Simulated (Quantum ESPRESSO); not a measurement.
# Infrared spectrum of Be₂C from first principles

Be₂C, cubic, space group Fm3̄m (No. 225); a = 4.269 Å. The modes were computed with LDA in Quantum ESPRESSO, at the computed lattice constants. Each line is drawn with a width of 10 cm⁻¹, chosen for the plot; the lines are those of transverse modes, and the longitudinal ones of polar modes lie higher.

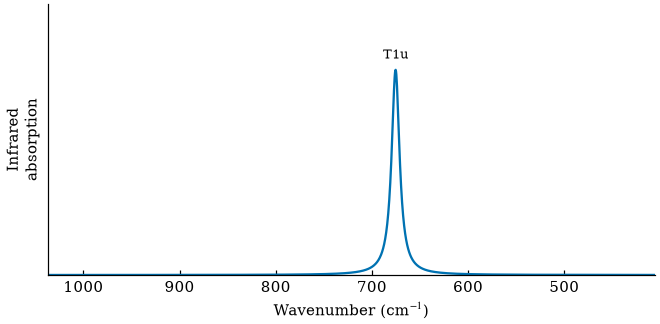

Of the 9 modes at the zone centre three are acoustic. The other 6 lie at two frequencies. Only the T1u mode at 675.4 cm⁻¹ shows in the infrared spectrum.

| frequency (cm⁻¹) | modes | symmetry | infrared (strongest = 100) |
| --- | --- | --- | --- |
| 675.4 | 3 | T1u | 100 |
| 722.9 | 3 | T2g | 0 |

Wall times in the study that this comes from, which may hold more runs than are used here (LDA, Be2C, 3 atoms, k-mesh 12×12×12, cutoff 45 Ry), on shared hosts:

| program | run | hardware | wall time |
| --- | --- | --- | --- |
| Quantum ESPRESSO's pw.x | SCF | 4 MPI ranks of Arm Neoverse V1 | 3.4 s |
| Quantum ESPRESSO's ph.x | phonons by linear response | 4 MPI ranks of Arm Neoverse V1 | 49 s |
| Quantum ESPRESSO's dynmat.x | zone-centre modes, IR and Raman | 1 thread of Arm Neoverse V1 | 0.47 s |

Each time is that of one step. Some steps read the files of earlier runs, which need not all be listed here.

[This study's Quantum ESPRESSO runs used version 7.5.]
